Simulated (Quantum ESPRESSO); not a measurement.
# Bands of WSe₂ along high-symmetry lines

WSe₂, hexagonal, space group P6₃/mmc (No. 194); a = 3.290 Å and c = 12.970 Å. The plot shows bands taken from a PBE calculation with spin–orbit coupling by Quantum ESPRESSO (a plane-wave cutoff of 1415 eV). Dots are the computed points. Zero is the top of the valence band.

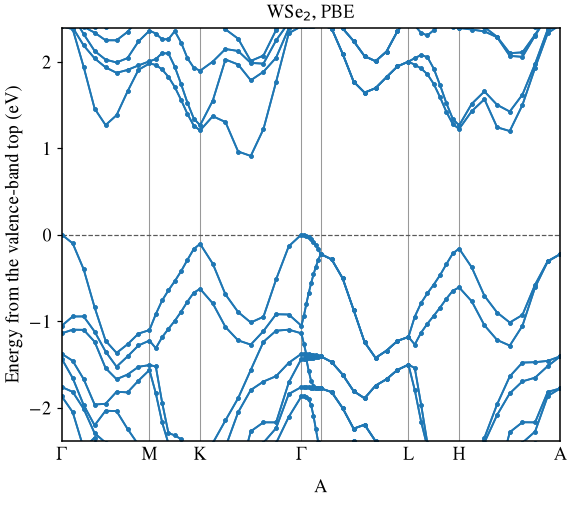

Along this path the valence-band top lies at Γ and the conduction-band bottom between K and Γ (about 50 % of the way from K). That makes an indirect gap of 0.91 eV. Vertical transitions start at 1.31 eV, at K. PBE as a rule gives too small a gap, so the measured one is probably larger.

| point | highest filled (eV) | lowest empty (eV) | difference (eV) |
| --- | --- | --- | --- |
| Γ | 0.00 | 2.41 | 2.41 |
| M | −1.10 | 1.98 | 3.08 |
| K | −0.11 | 1.20 | 1.31 |
| A | −0.23 | 2.43 | 2.65 |
| L | −1.18 | 2.00 | 3.18 |
| H | −0.16 | 1.22 | 1.38 |

Some of these levels lie outside the frame of the plot.

Wall times in the study that this comes from, which may hold more runs than are used here (Quantum ESPRESSO's pw.x, PBE, spin-orbit, WSe2, 6 atoms, cutoff 104 Ry), all on 8 MPI ranks of Arm Neoverse V1, shared host:

| run | k-mesh | wall time |
| --- | --- | --- |
| SCF | 6×6×2 | 7.2 min |
| bands at fixed density | – | 9.6 min |

Each time is that of one step. Some steps read the files of earlier runs, which need not all be listed here.

[This study's Quantum ESPRESSO runs used version 7.5.]
